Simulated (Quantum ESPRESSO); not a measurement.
# Magnetic state of CrSBr from several starts

Aim: find out which collinear order of CrSBr costs least.

Calculated with Quantum ESPRESSO 7.5; PBE with U = 3.5 eV on Cr d (ortho-atomic projectors); plane waves with GBRV 1.5 PBE potentials, no spin-orbit coupling.

### Step 1. The structure

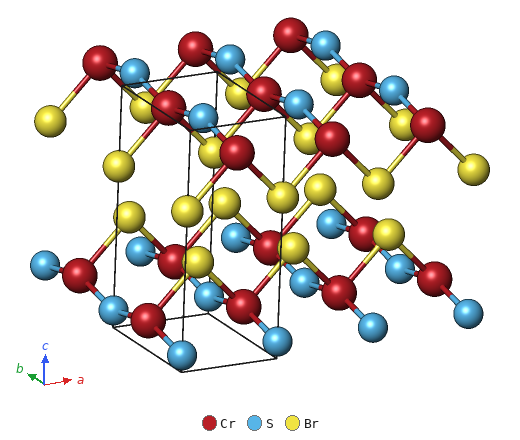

The starting structure, seen slightly off an axis (chromium red, sulfur blue, bromine yellow). 3×2×1 cells are drawn. Some periodic images of atoms are drawn too.

The cell comes from Materials Project 2023-11-01, a database of computed structures, and need not be the stable phase.

### Step 2. Run 1, typed as ferro ++

The signs are those of the starting moments on the seeded atoms, the atoms that are given a moment.

File pw.in:

```
&CONTROL
  calculation = 'scf'
  prefix = 'pwscf'
  outdir = './tmp'
  pseudo_dir = './pseudo'
  disk_io = 'nowf'
/
&SYSTEM
  ibrav = 0
  celldm(1) = 8
  nat = 6
  ntyp = 3
  ecutwfc = 40
  ecutrho = 280
  nbnd = 40
  occupations = 'smearing'
  smearing = 'fd'
  degauss = 0.00367493
  nspin = 2
  starting_magnetization(1) = 0.2143
  starting_magnetization(2) = 0
  starting_magnetization(3) = 0
/
&ELECTRONS
  conv_thr = 1.2d-08
  electron_maxstep = 150
  mixing_beta = 0.3
/
ATOMIC_SPECIES
Cr     51.9961 cr_pbe_v1.5.uspp.F.UPF
S      32.0600 s_pbe_v1.4.uspp.F.UPF
Br     79.9040 br_pbe_v1.4.uspp.F.UPF
CELL_PARAMETERS alat
   0.8363115576062    0.0000000000000    0.0000000000000
   0.0000000000000    1.1233174237334    0.0000000000000
   0.0000000000000    0.0000000000000    1.9828051400013
ATOMIC_POSITIONS crystal
Cr      0.5000000000    0.0000000000    0.8787434000
Cr      0.0000000000    0.5000000000    0.1212566000
S       0.5000000000    0.5000000000    0.9295014300
S       0.0000000000    0.0000000000    0.0704985700
Br      0.0000000000    0.0000000000    0.6659578600
Br      0.5000000000    0.5000000000    0.3340421400
K_POINTS automatic
6 6 6 0 0 0
HUBBARD {ortho-atomic}
U Cr-3d 3.5000
```

On the command line:

```sh
OMP_NUM_THREADS=1 mpirun -n 4 pw.x -nk 4 -in pw.in > pw.out
```

The program printed:

```text
Program PWSCF v.7.5 starts

     Message from routine setup:
     using ibrav=0 with symmetry is DISCOURAGED, use correct ibrav instead

     K-points division:     npool     =       4
     Subspace diagonalization in iterative solution of the eigenvalue problem:

     G-vector sticks info
     --------------------
     sticks:   dense  smooth     PW     G-vecs:    dense   smooth      PW
     Sum        1329     771    233                75421    32697    5423

     Using Slab Decomposition

     bravais-lattice index     =            0
     lattice parameter (alat)  =       8.0000  a.u.
     unit-cell volume          =     953.7193 (a.u.)^3
     number of atoms/cell      =            6
     number of atomic types    =            3
     number of electrons       =        54.00
     number of Kohn-Sham states=           40
     kinetic-energy cutoff     =      40.0000  Ry
     charge density cutoff     =     280.0000  Ry
     scf convergence threshold =      1.2E-08
     mixing beta               =       0.3000
     number of iterations used =            8  plain     mixing
     Exchange-correlation=  SLA  PW   PBX  PBC
                           (   1   4   3   4   0   0   0)
     Hubbard projectors: ortho-atomic
     Hubbard parameters of DFT+U (Dudarev formulation) in eV:
     U(Cr-3d) =  3.5000

     Internal variables: lda_plus_u =T, lda_plus_u_kind = 0

     Internal variables: orbital_resolved =F, hub_pot_fix =F, apply_U = F

     celldm(1)=   8.000000  celldm(2)=   0.000000  celldm(3)=   0.000000
     celldm(4)=   0.000000  celldm(5)=   0.000000  celldm(6)=   0.000000

     crystal axes: (cart. coord. in units of alat)
               a(1) = (   0.836312   0.000000   0.000000 )
               a(2) = (   0.000000   1.123317   0.000000 )
               a(3) = (   0.000000   0.000000   1.982805 )

     reciprocal axes: (cart. coord. in units 2 pi/alat)
               b(1) = (  1.195727  0.000000  0.000000 )
               b(2) = (  0.000000  0.890220  0.000000 )
               b(3) = (  0.000000  0.000000  0.504336 )

     PseudoPot. # 1 for Cr read from file:
     cr_pbe_v1.5.uspp.F.UPF
     Pseudo is Ultrasoft + core correction, Zval = 14.0
     Generated by new atomic code, or converted to UPF format
     Using radial grid of  857 points,  6 beta functions with:
                l(1) =   0
                l(2) =   0
                l(3) =   1
                l(4) =   1
                l(5) =   2
                l(6) =   2
     Q(r) pseudized with  8 coefficients,  rinner =    0.950   0.950   0.950
                                                       0.950   0.950

     PseudoPot. # 2 for S  read from file:
     s_pbe_v1.4.uspp.F.UPF
     Pseudo is Ultrasoft + core correction, Zval =  6.0
     Generated by new atomic code, or converted to UPF format
     Using radial grid of  907 points,  6 beta functions with:
                l(1) =   0
                l(2) =   0
                l(3) =   1
                l(4) =   1
                l(5) =   2
                l(6) =   2
     Q(r) pseudized with  8 coefficients,  rinner =    1.300   1.300   1.300
                                                       1.300   1.300

     PseudoPot. # 3 for Br read from file:
     br_pbe_v1.4.uspp.F.UPF
     Pseudo is Ultrasoft + core correction, Zval =  7.0
     Generated by new atomic code, or converted to UPF format
     Using radial grid of  879 points,  6 beta functions with:
                l(1) =   0
                l(2) =   0
                l(3) =   1
                l(4) =   1
                l(5) =   2
                l(6) =   2
     Q(r) pseudized with  8 coefficients,  rinner =    1.100   1.100   1.100
                                                       1.100   1.100

     atomic species   valence    mass     pseudopotential
     Cr               14.00    51.99610     Cr( 1.00)
     S                 6.00    32.06000     S ( 1.00)
     Br                7.00    79.90400     Br( 1.00)

     Starting magnetic structure
     atomic species   magnetization
     Cr              0.214
     S               0.000
     Br              0.000

      8 Sym. Ops., with inversion, found ( 4 have fractional translation)

   Cartesian axes

     site n.     atom                  positions (alat units)
         1        Cr     tau(   1) = (   0.4181558   0.0000000   1.7423769  )
         2        Cr     tau(   2) = (   0.0000000   0.5616587   0.2404282  )
         3        S      tau(   3) = (   0.4181558   0.5616587   1.8430202  )
         4        S      tau(   4) = (   0.0000000   0.0000000   0.1397849  )
         5        Br     tau(   5) = (   0.0000000   0.0000000   1.3204647  )
         6        Br     tau(   6) = (   0.4181558   0.5616587   0.6623405  )

     number of k points=    64  Fermi-Dirac smearing, width (Ry)=  0.0037
                       cart. coord. in units 2pi/alat
        k(    1) = (   0.0000000   0.0000000   0.0000000), wk =   0.0046296
        k(    2) = (   0.0000000   0.0000000   0.0840560), wk =   0.0092593
        k(    3) = (   0.0000000   0.0000000   0.1681120), wk =   0.0092593
        k(    4) = (   0.0000000   0.0000000  -0.2521680), wk =   0.0046296
        k(    5) = (   0.0000000   0.1483701   0.0000000), wk =   0.0092593
        [... 59 further k-points ...]

     Dense  grid:    75421 G-vectors     FFT dimensions: (  36,  48,  90)

     Smooth grid:    32697 G-vectors     FFT dimensions: (  30,  40,  64)

     Check: negative core charge=   -0.000003
     Generating pointlists ...
     new r_m :   0.2331 (alat units)  1.8651 (a.u.) for type    1
     new r_m :   0.2331 (alat units)  1.8651 (a.u.) for type    2
     new r_m :   0.2450 (alat units)  1.9603 (a.u.) for type    3

     Initial potential from superposition of free atoms

     starting charge      51.9999, renormalised to      54.0000

     negative rho (up, down):  2.435E-03 1.570E-03

     STARTING HUBBARD OCCUPATIONS:

     =================== HUBBARD OCCUPATIONS ===================
     ------------------------ ATOM    1 ------------------------
     Tr[ns(  1)] (up, down, total) =   3.40000  0.00000  3.40000
     Atomic magnetic moment for atom   1 =   3.40000
     [... lines left out ...]
     ------------------------ ATOM    2 ------------------------
     Tr[ns(  2)] (up, down, total) =   3.40000  0.00000  3.40000
     Atomic magnetic moment for atom   2 =   3.40000
     [... lines left out ...]
     Number of occupied Hubbard levels =    6.8000

     Atomic wfc used for Hubbard projectors are orthogonalized

     Starting wfcs are   36 randomized atomic wfcs +    4 random wfcs

     Self-consistent Calculation

     iteration #  1     ecut=    40.00 Ry     beta= 0.30
     Davidson diagonalization with overlap
     ethr =  1.00E-02,  avg # of iterations =  5.4

     =================== HUBBARD OCCUPATIONS ===================
     ------------------------ ATOM    1 ------------------------
     Tr[ns(  1)] (up, down, total) =   3.57922  0.37056  3.94978
     Atomic magnetic moment for atom   1 =   3.20866
     [... lines left out ...]
     ------------------------ ATOM    2 ------------------------
     Tr[ns(  2)] (up, down, total) =   3.57922  0.37056  3.94978
     Atomic magnetic moment for atom   2 =   3.20866
     [... lines left out ...]
     Number of occupied Hubbard levels =    7.8996

     negative rho (up, down):  1.637E-03 2.538E-03

     total energy              =    -492.66381704 Ry
     estimated scf accuracy    <       1.17174617 Ry

     total magnetization       =     6.00 Bohr mag/cell
     absolute magnetization    =     6.94 Bohr mag/cell

     iteration #  2     ecut=    40.00 Ry     beta= 0.30
     Davidson diagonalization with overlap
     ethr =  2.17E-03,  avg # of iterations =  2.1

     negative rho (up, down):  8.634E-04 3.212E-03

     total energy              =    -492.91029826 Ry
     estimated scf accuracy    <       0.09024561 Ry

     total magnetization       =     6.00 Bohr mag/cell
     absolute magnetization    =     7.29 Bohr mag/cell

     iteration #  3     ecut=    40.00 Ry     beta= 0.30
     Davidson diagonalization with overlap
     ethr =  1.67E-04,  avg # of iterations =  6.2

     negative rho (up, down):  0.000E+00 4.759E-03

     total energy              =    -492.93439103 Ry
     estimated scf accuracy    <       0.03132369 Ry

     total magnetization       =     6.00 Bohr mag/cell
     absolute magnetization    =     7.27 Bohr mag/cell

     [... further iterations left out ...]

     iteration # 10     ecut=    40.00 Ry     beta= 0.30
     Davidson diagonalization with overlap
     ethr =  9.54E-09,  avg # of iterations =  2.0

     negative rho (up, down):  0.000E+00 7.863E-03

     total energy              =    -492.94492952 Ry
     estimated scf accuracy    <       0.00000057 Ry

     total magnetization       =     6.00 Bohr mag/cell
     absolute magnetization    =     7.45 Bohr mag/cell

     iteration # 11     ecut=    40.00 Ry     beta= 0.30
     Davidson diagonalization with overlap
     ethr =  1.05E-09,  avg # of iterations =  2.0

     negative rho (up, down):  0.000E+00 7.862E-03

     total energy              =    -492.94493027 Ry
     estimated scf accuracy    <       0.00000018 Ry

     total magnetization       =     6.00 Bohr mag/cell
     absolute magnetization    =     7.45 Bohr mag/cell

     iteration # 12     ecut=    40.00 Ry     beta= 0.30
     Davidson diagonalization with overlap
     ethr =  3.31E-10,  avg # of iterations =  2.0

     negative rho (up, down):  0.000E+00 7.863E-03

     total energy              =    -492.94493063 Ry
     estimated scf accuracy    <       0.00000003 Ry

     total magnetization       =     6.00 Bohr mag/cell
     absolute magnetization    =     7.45 Bohr mag/cell

     iteration # 13     ecut=    40.00 Ry     beta= 0.30
     Davidson diagonalization with overlap
     ethr =  4.96E-11,  avg # of iterations =  2.8

     negative rho (up, down):  0.000E+00 7.864E-03

     Magnetic moment per site  (integrated on atomic sphere of radius R)
     atom   1 (R=0.233)  charge= 11.8204  magn=  2.9524
     atom   2 (R=0.233)  charge= 11.8204  magn=  2.9524
     atom   3 (R=0.233)  charge=  4.1329  magn= -0.2070
     atom   4 (R=0.233)  charge=  4.1329  magn= -0.2070
     atom   5 (R=0.245)  charge=  4.7707  magn= -0.0589
     atom   6 (R=0.245)  charge=  4.7707  magn= -0.0589

     End of self-consistent calculation

     =================== HUBBARD OCCUPATIONS ===================
     ------------------------ ATOM    1 ------------------------
     Tr[ns(  1)] (up, down, total) =   3.84597  0.51144  4.35741
     Atomic magnetic moment for atom   1 =   3.33453
     [... lines left out ...]
     ------------------------ ATOM    2 ------------------------
     Tr[ns(  2)] (up, down, total) =   3.84597  0.51144  4.35741
     Atomic magnetic moment for atom   2 =   3.33453
     [... lines left out ...]
     Number of occupied Hubbard levels =    8.7148

     Number of k-points >= 100: set verbosity='high' to print the bands.

     the Fermi energy is     5.4645 ev

!    total energy              =    -492.94493088 Ry
     estimated scf accuracy    <          5.0E-09 Ry
     smearing contrib. (-TS)   =      -0.00000236 Ry
     internal energy E=F+TS    =    -492.94492852 Ry

     The total energy is F=E-TS. E is the sum of the following terms:
     one-electron contribution =    -395.70214091 Ry
     hartree contribution      =     213.22716416 Ry
     xc contribution           =    -114.39000993 Ry
     ewald contribution        =    -196.33329426 Ry
     Hubbard energy            =       0.25335242 Ry

     total magnetization       =     6.00 Bohr mag/cell
     absolute magnetization    =     7.45 Bohr mag/cell

     convergence has been achieved in  13 iterations

=------------------------------------------------------------------------------=
   JOB DONE.
=------------------------------------------------------------------------------=
```

Elapsed: 93 s, on 4 MPI ranks of Intel Xeon 6975P-C (Granite Rapids), shared host; peak memory 1.1 GiB.

Spin moment in the atom's sphere by atom:

```
atom  spin moment in the atom's sphere (μB)
 Cr1                                   2.95
 Cr2                                   2.95
  S3                                  -0.21
  S4                                  -0.21
 Br5                                  -0.06
 Br6                                  -0.06
```

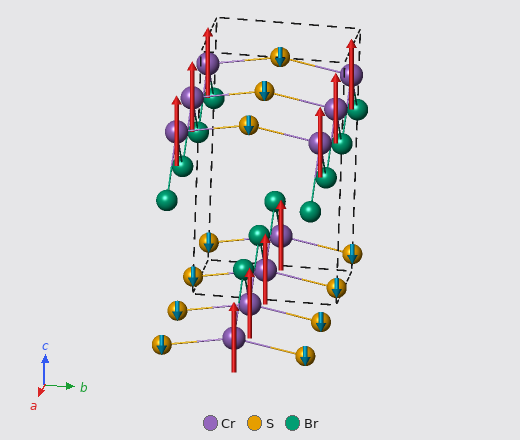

Spin moment in the atom's sphere as arrows, the longest 2.95 μB. Up and down stand for the sign. Arrows give size and sign along the axis of quantisation, drawn up and down the page. Each arrow also spans its atom, so small moments look longer than they are. The two directions have two colours. 3×1×1 cells are drawn. Some periodic images of atoms are drawn too.

This step gave:

```
smearing term TS       : 3.21e-5 eV
magnetization          : 6 μB
absolute magnetization : 7.449 μB
final state            : ferromagnetic
```

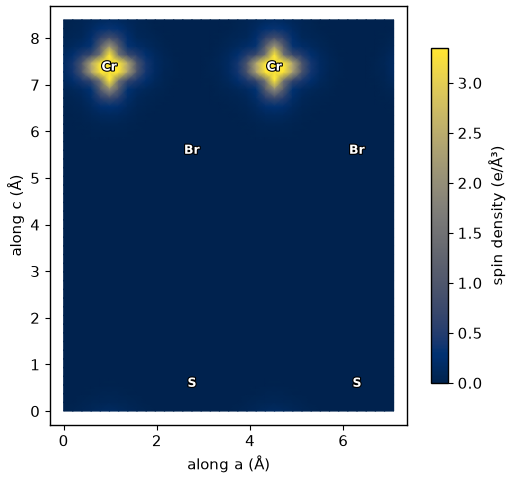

Spin density in the ac plane at fractional y = 0.000, with atoms of Cr and S and Br within 0.2 Å of it. The map starts off the cell's origin, so that atoms lie inside it.

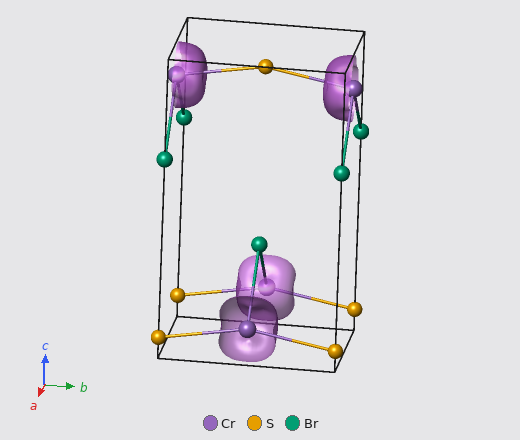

Surface of spin density = 0.23 e/Å³, which holds about 70 % of the integral of its size.

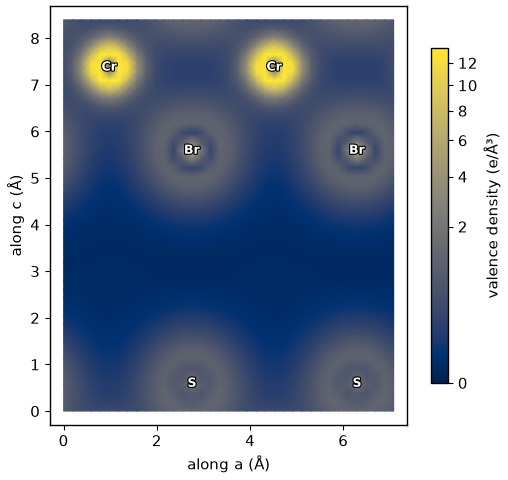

Valence density in the ac plane at fractional y = 0.000, with atoms of Cr and S and Br within 0.2 Å of it. It is the smooth field of the valence electrons, not physical close to the nuclei. The map starts off the cell's origin, so that atoms lie inside it. The colour scale is stretched toward low values.

(Part 1 of 3 ends here.)

[Logs and program files are shortened in this print: banners, set-up blocks, solver, clock and traceback lines can be left out without a mark of their own.]

[Logs are printed without paths, hosts, clocks, repeated set-up lines and the standing remarks that a program may print on its own settings, such as how far it seeks lower states.]

[Hosts, paths, dates, database ids (printed as entryN), source tags and the programs' standing remarks are cut or masked in the printed files.]

[Where a cell is said to come from a database of computed structures, the database is the Materials Project.]
